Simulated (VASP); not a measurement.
# Neighbours in CePb₃, shell by shell

CePb₃, cubic, space group Pm3̄m (No. 221), a = 4.896 Å. Cell and atoms were relaxed with PBE in VASP.

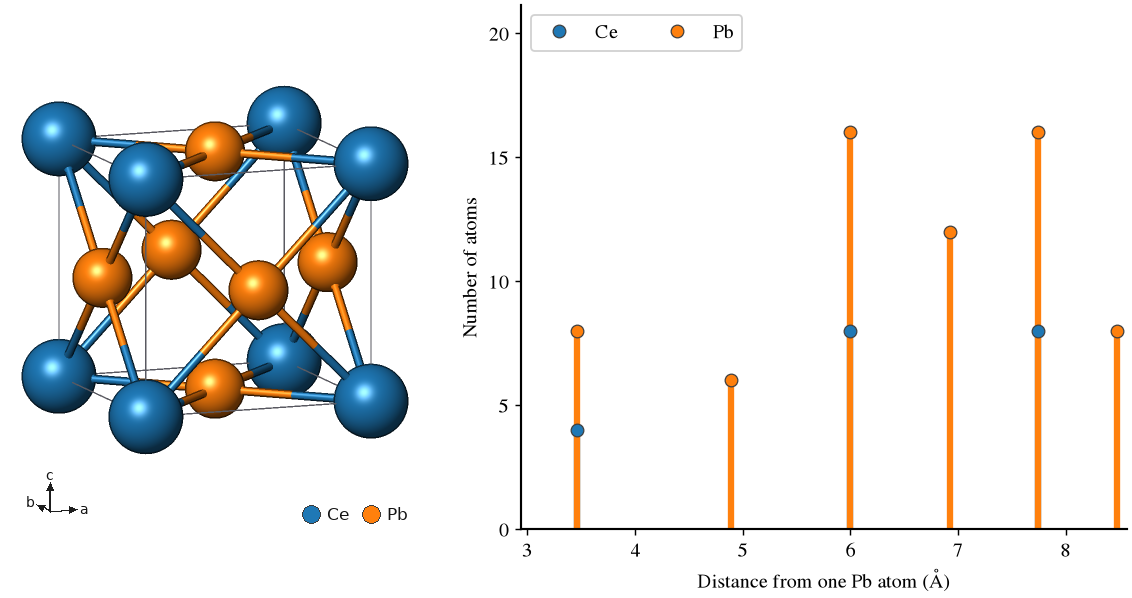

Counting outward from one Pb, the atoms come in shells: 4 Ce at 3.46 Å, 8 Pb at 3.46 Å, 6 Pb at 4.90 Å and 8 Ce at 6.00 Å. A pair distribution function has its peaks at these distances, each broadened by the atoms' motion. The nearest other Pb atoms lie 3.46 Å away, 1.00 times as far as the first shell.

| distance (Å) | element | atoms |
| --- | --- | --- |
| 3.462 | Ce | 4 |
| 3.462 | Pb | 8 |
| 4.896 | Pb | 6 |
| 5.996 | Ce | 8 |
| 5.996 | Pb | 16 |
| 6.924 | Pb | 12 |
| 7.741 | Ce | 8 |
| 7.741 | Pb | 16 |
| 8.480 | Pb | 8 |

Cost of the run (VASP, cell relaxation, PBE, spin-polarised, CePb3, 4 atoms, k-mesh 8×8×8, cutoff 450 eV): 78 s of wall time on 8 MPI ranks of Intel Xeon 6975P-C (Granite Rapids), shared host.
